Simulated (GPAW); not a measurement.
**Magnetic state of NdSb from several starts**

Does NdSb prefer parallel or opposed moments, or none?

Program: GPAW 26.7.0. Level of theory: PBE with U = 6 eV on Nd f; plane waves with GPAW's PAW setups, scalar-relativistic. Results are calculated unless marked as measured.

### Step 1. Starting point

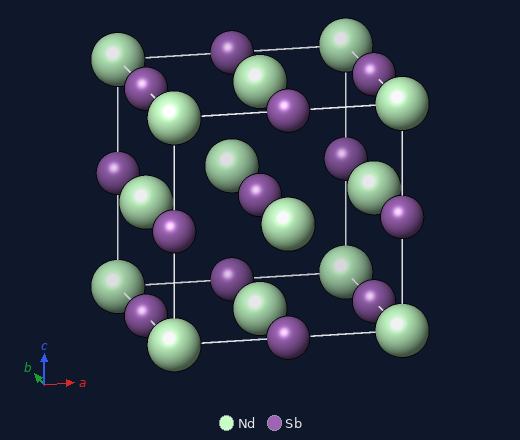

Start, viewed slightly off an axis; neodymium light green, antimony purple. This picture shows the conventional cell, with its axes. Some periodic images of atoms are drawn too.

### Step 2. Start 1: ferro +

Parallel moments need no larger cell; this start tests for a ferromagnetic state only. A Hubbard U of customary size acts on the open shell; it was not fitted to this crystal.

File order1.py:

```python
import json
import numpy as np
from ase import Atoms
from ase.parallel import paropen, parprint
from gpaw import GPAW

atoms = Atoms(['Nd', 'Sb'],
    cell=[[0.0, 3.169, 3.169],
         [3.169, 0.0, 3.169],
         [3.169, 3.169, 0.0]],
    scaled_positions=[[0.0, 0.0, 0.0],
         [0.5, 0.5, 0.5]],
    pbc=True,
    magmoms=[3.0, 0.0])
atoms.calc = GPAW(mode={'name': 'pw', 'ecut': 700},
    xc='PBE',
    kpts={'size': (12, 12, 12), 'gamma': True},
    occupations={'name': 'fermi-dirac', 'width': 0.15},
    convergence={'density': 1e-05, 'energy': 1e-05},
    maxiter=200,
    setups={'Nd': ':f,6.0'},
    txt='order1.txt')
e = atoms.get_potential_energy(force_consistent=True)
res = {'free_energy': e, 'energy_sigma0': atoms.get_potential_energy(), 'fermi_energy': atoms.calc.get_fermi_level()}
res['moments'] = atoms.get_magnetic_moments().tolist()
res['total'] = atoms.get_magnetic_moment()
parprint('site moments (muB):', np.round(res['moments'], 3))
parprint(f"total moment: {res['total']:.3f} muB")
parprint(f'free energy: {e:.6f} eV')
atoms.calc.write('order1.gpw')
with paropen('results.json', 'w') as f:
    json.dump(res, f)
```

On the command line:

```bash
$ OMP_NUM_THREADS=1 mpirun -n 4 gpaw python order1.py > order1.log
```

Numbers of over 12 decimals in the logs are rounded to 6 here.

The log of the run:

```text
site moments (muB): [ 2.953 -0.044]
total moment: 3.009 muB
free energy: -11.385685 eV

--- order1.txt ---
Input parameters:
  mode=PW(ecut=700),
  convergence={'density': 1e-05, 'energy': 1e-05},
  kpts=MonkhorstPack(size=(12, 12, 12), gamma=True),
  maxiter=200,
  occupations=Occupations(name='fermi-dirac', width=0.15),
  setups={'Nd': ':f,6.0'},
  xc=XC(name='PBE')

Diagonalizing LCAO Hamiltonian
Converting LCAO to pw mode

                 Sb

       Nd

Atoms  # Å, Bohr magnetons
|   | symbol |        x |        y |        z |    initial magnetic moments |
|---|--------|----------|----------|----------|-----------------------------|
| 0 |     Nd | 0.000000 | 0.000000 | 0.000000 | ( 0.0000,  0.0000,  3.0000) |
| 1 |     Sb | 3.169000 | 3.169000 | 3.169000 | ( 0.0000,  0.0000,  0.0000) |

Unit cell  # Å
| periodic |        x |        y |        z |  lengths |    angles |
|----------|----------|----------|----------|----------|-----------|
|      yes | 0.000000 | 3.169000 | 3.169000 | 4.481643 | 60.000000 |
|      yes | 3.169000 | 0.000000 | 3.169000 | 4.481643 | 60.000000 |
|      yes | 3.169000 | 3.169000 | 0.000000 | 4.481643 | 60.000000 |

Number of symmetries: 48

BZ-sampling:
  Number of BZ points: 1728
  Number of IBZ points: 72

  Monkhorst-Pack size: [12, 12, 12]
  Monkhorst-Pack shift: [0.041667, 0.041667, 0.041667]

K-points  # in reciprocal-cell coordinates
|     |                                coordinates |     weight |
|-----|--------------------------------------------|------------|
|   0 | ( -0.00000000,  -0.00000000,  -0.00000000) | 0.00057870 |
|   1 | (  0.08333333,   0.08333333,  -0.00000000) | 0.00347222 |
|   2 | (  0.08333333,   0.08333333,   0.08333333) | 0.00462963 |
|   3 | (  0.16666667,   0.08333333,   0.08333333) | 0.00694444 |
|   4 | (  0.16666667,   0.16666667,  -0.00000000) | 0.00347222 |
|   5 | (  0.16666667,   0.16666667,   0.08333333) | 0.01388889 |
|   6 | (  0.16666667,   0.16666667,   0.16666667) | 0.00462963 |
|   7 | (  0.25000000,   0.16666667,   0.08333333) | 0.01388889 |
|   8 | (  0.25000000,   0.16666667,   0.16666667) | 0.01388889 |
|   9 | (  0.25000000,   0.25000000,  -0.00000000) | 0.00347222 |
| ... |                                            |            |
|  71 | (  0.50000000,   0.50000000,   0.50000000) | 0.00231481 |

Plane wave coefficients: 2703
Cutoff: 700.0 eV

Spin-components: 2 (collinear spins)
Bands:           24
Projectors:      14
Spin-degeneracy: 1
Datatype:        complex128

Parallelization:
  kpt:    4
  domain: 1
  band:   1

Density:
  Valence electrons: 29.0
  Components: 2
  Grid points: [28 28 28]
  Charge: 0.0  # |e|

Potential:
  Grid points: [28 28 28]

species:
  Nd:
    name:    Neodymium
    Z:       60.0
    valence: 14
    core:    46
    charge:  0.0  # [|e|]
    Hubbard: {U: 6.0,  # eV
              l: 3,
              scale: True}
    compensation charges:
      type: gauss
      rc: 0.35  # [Å]
      lmax: 2
    cutoffs:
      filter: 1.17  # [Å]
      core: 2.04  # [Å]
    projectors
    | kind |    occ | energy [eV] | rcut [Å] |
    |------|--------|-------------|----------|
    |   5s |  2.000 |     -40.464 |    1.164 |
    |   6s |  2.000 |      -3.502 |    1.164 |
    |   5p |  6.000 |     -22.090 |    1.164 |
    |   6p |  0.000 |      -1.232 |    1.164 |
    |   5d |  0.000 |      -1.918 |    1.164 |
    |   4f |  4.000 |      -1.747 |    1.164 |
    |    d |        |      25.294 |    1.164 |
    |    f |        |      25.464 |    1.164 |

    Using partial waves for Nd as LCAO basis

  Sb:
    name:    Antimony
    Z:       51.0
    valence: 15
    core:    36
    charge:  0.0  # [|e|]
    compensation charges:
      type: gauss
      rc: 0.36  # [Å]
      lmax: 2
    cutoffs:
      filter: 2.23  # [Å]
      core: 2.23  # [Å]
    projectors
    | kind |    occ | energy [eV] | rcut [Å] |
    |------|--------|-------------|----------|
    |   5s |  2.000 |     -12.815 |    1.154 |
    |   5p |  3.000 |      -4.830 |    1.233 |
    |   4d | 10.000 |     -33.514 |    1.196 |
    |    s |        |      14.396 |    1.154 |
    |    p |        |      22.381 |    1.233 |
    |    d |        |      -6.303 |    1.196 |

    Using partial waves for Sb as LCAO basis

Reference energy: -438162.452774  # eV

eigensolver:
  PPCG
  Converge bands: occupied
  niter=2

density mixing:
  MSR1-Mixer
  Pratt-step length: 0.05
  Maximum mixing coefficient: 0.75
  Old densities: 10
  SVD Regularization: 0.005
  Good broyden scale: 1.0
  Trust region scale: 1.0
  Backstep threshold: 4.0
  History deletion threshold: 6.0
  Fourier metric: weight=20.0, sigma=0.015

occupation numbers:
  Fermi-Dirac:
    width: 0.1500  # eV

poisson solver:
  ecut: 5600.0  # eV

xc functional:
  name: PBE with 2 nearest neighbor stencil

convergence criteria:
- Maximum integral of absolute [dens]ity change: 1e-05 electrons / valence electron
- Maximum [total energy] change in last 3 cyles: 1e-05 eV / valence electron
- Maximum integral of absolute [eigenst]ate change: 4e-08 eV^2 / valence electron
maximum number of iterations: 200

SCF iterations
|iter     |      energy | eigst |  dens |  magmom |
|---------|-------------|-------|-------|---------|
|iter:   1|  -15.798648 | +0.66 |       |  +3.0059|
|iter:   2|   -8.789665 | -0.66 | -0.52 |  +2.8816|
|iter:   3|   -6.647449 | -0.39 | -0.84 |  +2.8349|
|iter:   4|   -6.716740 | -2.23 | -1.29 |  +2.8886|
|iter:   5|   -7.257410 | -2.49 | -1.35 |  +3.0684|
|iter:   6|   -9.220686 | -2.28 | -1.53 |  +3.2287|
|iter:   7|  -10.989221 | -1.43 | -1.72 |  +3.2150|
|iter:   8|  -11.280531 | -2.20 | -1.66 |  +3.1662|
|iter:   9|  -11.381600 | -2.13 | -1.79 |  +3.0933|
|iter:  10|  -11.373601 | -2.97 | -2.08 |  +3.0545|
|iter:  11|  -11.369676 | -3.41 | -2.32 |  +3.0321|
|iter:  12|  -11.367590 | -3.78 | -2.58 |  +3.0144|
|iter:  13|  -11.367243 | -4.53 | -3.09 |  +3.0098|
|iter:  14|  -11.367232 | -5.59 | -3.65 |  +3.0090|
|iter:  15|  -11.367235c| -6.70 | -4.16 |  +3.0090|
|iter:  16|  -11.367237c| -7.84c| -4.74 |  +3.0091|
|iter:  17|  -11.367237c| -7.63c| -5.02c|  +3.0090|

Converged in 17 steps
Energy contributions relative to reference atoms: (reference = -438162.452774)

Energy contributions:
  Kinetic:         -54.107402
  Coulomb:          43.854610
  Zero:              2.647888
  External:          0.000000
  Xc:               -3.743886
  Entropy:          -0.036895
  Spinorbit:         0.000000
  ----------------------------
  Free energy:     -11.385685
  Extrapolated:    -11.367237

dipole moment: (-39.307704, -39.307704, -39.307704)  # |e|*Ang

Total magnetic moment: (0.000000, 0.000000, 3.009022)

Local magnetic moments
|        x |        y |         z |
|----------|----------|-----------|
| 0.000000 | 0.000000 |  2.953293 |  # Nd   0
| 0.000000 | 0.000000 | -0.043998 |  # Sb   1

Fermi level: 7.902
Eigenvalues  # (at kpt = [-0.000, -0.000, -0.000])
| band index |      eig [eV] | occ [0-1] |      eig [eV] | occ [0-1] |
|------------|---------------|-----------|---------------|-----------|
|          0 |       -30.536 |     1.000 |       -29.133 |     1.000 |
|        ... |               |           |               |           |
|          4 |       -19.978 |     1.000 |       -19.990 |     1.000 |
|          5 |       -19.978 |     1.000 |       -19.990 |     1.000 |
|          6 |       -11.397 |     1.000 |       -10.364 |     1.000 |
|          7 |       -11.397 |     1.000 |       -10.364 |     1.000 |
|          8 |       -11.397 |     1.000 |       -10.364 |     1.000 |
|          9 |        -1.516 |     1.000 |        -1.520 |     1.000 |
|         10 |         2.689 |     1.000 |         8.334 |     0.053 |
|         11 |         2.689 |     1.000 |         8.334 |     0.053 |
|         12 |         2.689 |     1.000 |         8.334 |     0.053 |
|         13 |         8.817 |     0.002 |         9.088 |     0.000 |
|         14 |         8.817 |     0.002 |         9.088 |     0.000 |
|         15 |         8.817 |     0.002 |         9.088 |     0.000 |
|         16 |         8.874 |     0.002 |         9.996 |     0.000 |
|         17 |         8.874 |     0.002 |         9.996 |     0.000 |
|         18 |         8.874 |     0.002 |        10.406 |     0.000 |
|        ... |               |           |               |           |
|         23 |         9.513 |     0.000 |        12.328 |     0.000 |

No gap
No difference between direct/indirect transitions
```

The job ended after 89 s (4 MPI ranks of Arm Neoverse V1, shared host; peak memory 1.1 GiB; 5.9 min of CPU time).

Spin moment in the augmentation sphere by atom:

| atom | spin moment in the augmentation sphere (μB) |
| --- | --- |
| Nd1 | 2.95 |
| Sb2 | -0.04 |

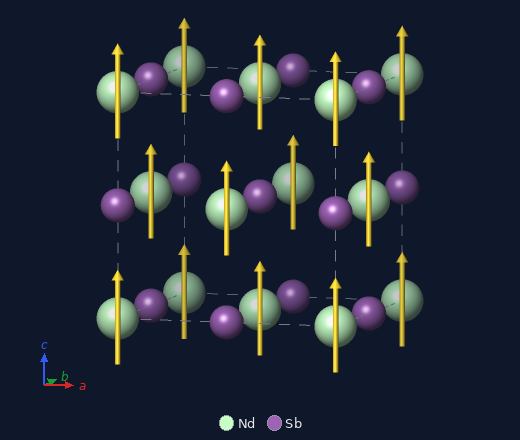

Spin moment in the augmentation sphere as arrows, the longest 2.95 μB. Up and down stand for the sign. Arrows give size and sign along the axis of quantisation, drawn up and down the page. Some periodic images of atoms are drawn too.

Numbers from this step:

| Item | Value |
| --- | --- |
| magnetization | 3.009 μB |
| final state | ferromagnetic |

After 17 cycles the largest moment stands at 2.95 μB.

### Step 3. Start 2: antiferro q=(0,0,1/2) +-

An opposed order shows whether the pairs that it reverses prefer unlike signs.

This order needs a doubled cell of 4 atoms. Its mesh is chosen so that both cells sample the same points.

File order2.py:

```python
import json
import numpy as np
from ase import Atoms
from ase.parallel import paropen, parprint
from gpaw import GPAW

atoms = Atoms(['Nd', 'Nd', 'Sb', 'Sb'],
    cell=[[0.0, 3.169, 3.169],
         [3.169, 0.0, 3.169],
         [6.338, 6.338, 0.0]],
    scaled_positions=[[0.0, 0.0, 0.0],
         [0.0, 0.0, 0.5],
         [0.5, 0.5, 0.25],
         [0.5, 0.5, 0.75]],
    pbc=True,
    magmoms=[3.0, -3.0, 0.0, 0.0])
atoms.calc = GPAW(mode={'name': 'pw', 'ecut': 700},
    xc='PBE',
    kpts={'size': (12, 12, 6), 'gamma': True},
    occupations={'name': 'fermi-dirac', 'width': 0.15},
    convergence={'density': 1e-05, 'energy': 1e-05},
    maxiter=200,
    setups={'Nd': ':f,6.0'},
    txt='order2.txt')
e = atoms.get_potential_energy(force_consistent=True)
res = {'free_energy': e, 'energy_sigma0': atoms.get_potential_energy(), 'fermi_energy': atoms.calc.get_fermi_level()}
res['moments'] = atoms.get_magnetic_moments().tolist()
res['total'] = atoms.get_magnetic_moment()
parprint('site moments (muB):', np.round(res['moments'], 3))
parprint(f"total moment: {res['total']:.3f} muB")
parprint(f'free energy: {e:.6f} eV')
atoms.calc.write('order2.gpw')
with paropen('results.json', 'w') as f:
    json.dump(res, f)
```

On the command line:

```bash
$ OMP_NUM_THREADS=1 mpirun -n 4 gpaw python order2.py > order2.log
```

The log of the run:

```text
Input parameters:
  mode=PW(ecut=700),
  convergence={'density': 1e-05, 'energy': 1e-05},
  kpts=MonkhorstPack(size=(12, 12, 6), gamma=True),
  maxiter=200,
  occupations=Occupations(name='fermi-dirac', width=0.15),
  setups={'Nd': ':f,6.0'},
  xc=XC(name='PBE')

Diagonalizing LCAO Hamiltonian
Converting LCAO to pw mode

                          Sb

                 Sb

                 Nd

       Nd

Atoms  # Å, Bohr magnetons
|   | symbol |        x |        y |        z |    initial magnetic moments |
|---|--------|----------|----------|----------|-----------------------------|
| 0 |     Nd | 0.000000 | 0.000000 | 0.000000 | ( 0.0000,  0.0000,  3.0000) |
| 1 |     Nd | 3.169000 | 3.169000 | 0.000000 | ( 0.0000,  0.0000, -3.0000) |
| 2 |     Sb | 3.169000 | 3.169000 | 3.169000 | ( 0.0000,  0.0000,  0.0000) |
| 3 |     Sb | 6.338000 | 6.338000 | 3.169000 | ( 0.0000,  0.0000,  0.0000) |

Number of symmetries: 4

BZ-sampling:
  Number of BZ points: 864
  Number of IBZ points: 242

  Monkhorst-Pack size: [12, 12, 6]
  Monkhorst-Pack shift: [0.041667, 0.041667, 0.083333]

Plane wave coefficients: 5390
Cutoff: 700.0 eV

Spin-components: 2 (collinear spins)
Bands:           39
Projectors:      28
Spin-degeneracy: 1
Datatype:        complex128

Parallelization:
  kpt:    4
  domain: 1
  band:   1

Density:
  Valence electrons: 58.0
  Components: 2
  Grid points: [28 28 56]
  Charge: 0.0  # |e|

Potential:
  Grid points: [28 28 56]

[... setups left out ...]
Reference energy: -876324.905549  # eV

convergence criteria:
- Maximum integral of absolute [dens]ity change: 1e-05 electrons / valence electron
- Maximum [total energy] change in last 3 cyles: 1e-05 eV / valence electron
- Maximum integral of absolute [eigenst]ate change: 4e-08 eV^2 / valence electron
maximum number of iterations: 200

SCF iterations
|iter     |      energy | eigst |  dens |  magmom |
|---------|-------------|-------|-------|---------|
|iter:   1|  -31.500774 | +0.97 |       |  +0.0000|
|iter:   2|  -17.673033 | -0.17 | -0.53 |  -0.0000|
|iter:   3|  -13.438274 | +0.19 | -0.80 |  -0.0000|
|iter:   4|  -13.430228 | -0.71 | -1.14 |  +0.0000|
|iter:   5|  -14.054700 | -1.38 | -1.39 |  -0.0000|
|iter:   6|  -17.925932 | -1.34 | -1.46 |  +0.0000|
[...]
|iter:  16|  -22.114898c| -5.02 | -4.11 |  +0.0000|
|iter:  17|  -22.114963c| -5.54 | -4.23 |  -0.0000|
|iter:  18|  -22.115118c| -5.23 | -4.16 |  +0.0000|
[...]
|iter:  22|  -22.117516 | -3.80 | -3.96 |  -0.0000|
|iter:  23|  -22.122903 | -2.22 | -3.88 |  +0.0000|
|iter:  24|  -22.118022 | -2.33 | -3.26 |  +0.0000|
|iter:  25|  -22.115986 | -2.84 | -4.11 |  +0.0000|
```

Elapsed: 22 min, on 4 MPI ranks; peak memory 3.1 GiB.

The run was cut off at its time limit.

It was cut off while still iterating. More time helps where the residual falls; where it has stalled, the mixing must change.

### Step 4. Run 3 (antiferro q=(0,1/2,1/2) +-)

Reversing part of the moments tests the sign of the couplings between them.

The cell is doubled to 4 atoms to hold this order. Its mesh is chosen so that both cells sample the same points.

order3.py is the script of step 3 with these lines changed:

```diff
@@ -8,8 +8,8 @@
     cell=[[0.0, 3.169, 3.169],
-         [3.169, 0.0, 3.169],
-         [6.338, 6.338, 0.0]],
+         [6.338, 0.0, 6.338],
+         [6.338, 3.169, 3.169]],
     scaled_positions=[[0.0, 0.0, 0.0],
-         [0.0, 0.0, 0.5],
-         [0.5, 0.5, 0.25],
-         [0.5, 0.5, 0.75]],
+         [0.0, 0.5, 0.0],
+         [0.5, 0.0, 0.5],
+         [0.5, 0.5, 0.5]],
     pbc=True,
@@ -18,3 +18,3 @@
     xc='PBE',
-    kpts={'size': (12, 12, 6), 'gamma': True},
+    kpts={'size': (12, 6, 12), 'gamma': True},
     occupations={'name': 'fermi-dirac', 'width': 0.15},
@@ -23,3 +23,3 @@
     setups={'Nd': ':f,6.0'},
-    txt='order2.txt')
+    txt='order3.txt')
 e = atoms.get_potential_energy(force_consistent=True)
@@ -31,3 +31,3 @@
 parprint(f'free energy: {e:.6f} eV')
-atoms.calc.write('order2.gpw')
+atoms.calc.write('order3.gpw')
 with paropen('results.json', 'w') as f:
```

On the command line:

```bash
$ OMP_NUM_THREADS=1 mpirun -n 4 gpaw python order3.py > order3.log
```

The log of the run:

```text
UserWarning: The angles between your unit-cell vectors are 30.0, 54.7 and 60.0 degrees.  Results may be wrong!  Please Niggli-reduce your unit-cell so that the angles are closer to 90 degrees:

  from ase.build import niggli_reduce
  niggli_reduce(atoms)

UserWarning: The angles between your unit-cell vectors are 30.0, 54.7 and 60.0 degrees.  Results may be wrong!  Please Niggli-reduce your unit-cell so that the angles are closer to 90 degrees:

  from ase.build import niggli_reduce
  niggli_reduce(atoms)

[...]
- Maximum integral of absolute [eigenst]ate change: 4e-08 eV^2 / valence electron
maximum number of iterations: 200

SCF iterations
|iter     |      energy | eigst |  dens |  magmom |
|---------|-------------|-------|-------|---------|
|iter:   1|  -31.483687 | +0.98 |       |  +0.0000|
|iter:   2|  -17.648512 | -0.18 | -0.53 |  -0.0000|
|iter:   3|  -13.376666 | +0.15 | -0.81 |  -0.0000|
|iter:   4|  -13.391848 | -0.74 | -1.17 |  +0.0000|
|iter:   5|  -13.867500 | -1.42 | -1.39 |  -0.0000|
|iter:   6|  -16.228942 | -1.44 | -1.47 |  +0.0000|
|iter:   7|  -19.624473 | -1.19 | -1.79 |  -0.0000|
|iter:   8|  -20.398253 | -1.76 | -1.65 |  +0.0000|
```

The job ended after 23 min (4 MPI ranks; peak memory 4.5 GiB).

The program warns that the cell vectors are strongly skewed. A reduced cell would be the safer input.

The run was cut off at its time limit.

The skewed cell forces a large grid; a reduced cell would run far faster.

### Step 5. Order 4, typed as no spin polarisation

This run holds no moments, which gives a state to set the others against.

File nospin.py:

```python
import json
import numpy as np
from ase import Atoms
from ase.parallel import paropen, parprint
from gpaw import GPAW

atoms = Atoms(['Nd', 'Sb'],
    cell=[[0.0, 3.169, 3.169],
         [3.169, 0.0, 3.169],
         [3.169, 3.169, 0.0]],
    scaled_positions=[[0.0, 0.0, 0.0],
         [0.5, 0.5, 0.5]],
    pbc=True)
atoms.calc = GPAW(mode={'name': 'pw', 'ecut': 700},
    xc='PBE',
    kpts={'size': (12, 12, 12), 'gamma': True},
    occupations={'name': 'fermi-dirac', 'width': 0.15},
    convergence={'density': 1e-05, 'energy': 1e-05},
    maxiter=200,
    setups={'Nd': ':f,6.0'},
    txt='nospin.txt')
e = atoms.get_potential_energy(force_consistent=True)
res = {'free_energy': e, 'energy_sigma0': atoms.get_potential_energy(), 'fermi_energy': atoms.calc.get_fermi_level()}
parprint(f'free energy: {e:.6f} eV')
atoms.calc.write('nospin.gpw')
with paropen('results.json', 'w') as f:
    json.dump(res, f)
```

On the command line:

```bash
$ OMP_NUM_THREADS=1 mpirun -n 4 gpaw python nospin.py > nospin.log
```

The log of the run:

```text
free energy: -5.660378 eV

--- nospin.txt ---
Input parameters:
  mode=PW(ecut=700),
  convergence={'density': 1e-05, 'energy': 1e-05},
  kpts=MonkhorstPack(size=(12, 12, 12), gamma=True),
  maxiter=200,
  occupations=Occupations(name='fermi-dirac', width=0.15),
  setups={'Nd': ':f,6.0'},
  xc=XC(name='PBE')

Diagonalizing LCAO Hamiltonian
Converting LCAO to pw mode

                 Sb

       Nd

[...]
|          0 |       -29.415 |     2.000 |
|        ... |               |           |
|          5 |       -20.110 |     2.000 |
|          6 |       -10.533 |     2.000 |
|          7 |       -10.533 |     2.000 |
|          8 |       -10.533 |     2.000 |
[...]
|         18 |         9.319 |     0.000 |
|         19 |         9.883 |     0.000 |
|         20 |         9.883 |     0.000 |
|         21 |        10.388 |     0.000 |

No gap
No difference between direct/indirect transitions

[key lines of the parts left out:]
Free energy:      -5.660378
Converged in 17 steps
dipole moment: (-39.106331, -39.106331, -39.106331)  # |e|*Ang
Fermi level: 7.728
```

It took 41 s on 4 MPI ranks; peak memory 0.91 GiB.

This step gave:

```
final state : non-magnetic (no spin polarisation)
```

It lies 5725 meV a seeded atom over the first start.

### Step 6. The states side by side

These are free energies at a smearing of 0.15 eV, so its entropy term is in the differences. They are divided by the number of seeded atoms, so that cells of unlike size compare. Wavevectors q in the names are fractions of the reciprocal vectors of the first run's cell.

Orders:

| start | final state | typed order kept | energy over the lowest (meV a seeded atom) | largest site moment (μB) | net moment (μB a primitive cell) | mesh matched | CPU time (s) |
| --- | --- | --- | --- | --- | --- | --- | --- |
| ferro + | ferromagnetic | yes | 0 | 2.953 | 3.009 | yes | 356.9 |
| no spin polarisation | non-magnetic | - | 5725 | 0 | 0 | yes | 162.4 |

### Step 7. What came out

```json
{"lower run": "with moments", "largest site moment": "2.95 μB", "next state": "non-magnetic, 5725 meV a seeded atom higher", "run without spin seeds, over the lowest": "5725 meV a seeded atom"}
```

No opposed order could be compared. The parallel start holds moments up to 2.95 μB. 2 starts gave no converged result and are missing from the ranking; a lower order may hide there. Under a U a spinless open shell is left with part-filled orbitals, which the U penalises, so its energy is no clean measure of what the moments gain. No antiferromagnetic order was obtained, so the session says nothing on how the moments order. Open f shells have many stationary orbital fillings, so the state need not be the lowest, and spin-only moments miss the orbital part.

[Logs and program files are shortened in this print: banners, set-up blocks, solver, clock and traceback lines can be left out without a mark of their own.]

[Logs are printed without paths, hosts, clocks, repeated set-up lines and the standing remarks that a program may print on its own settings, such as how far it seeks lower states.]

[Hosts, paths, dates, database ids (printed as entryN), source tags and the programs' standing remarks are cut or masked in the printed files.]

[Where a cell is said to come from a database of computed structures, the database is the Materials Project.]
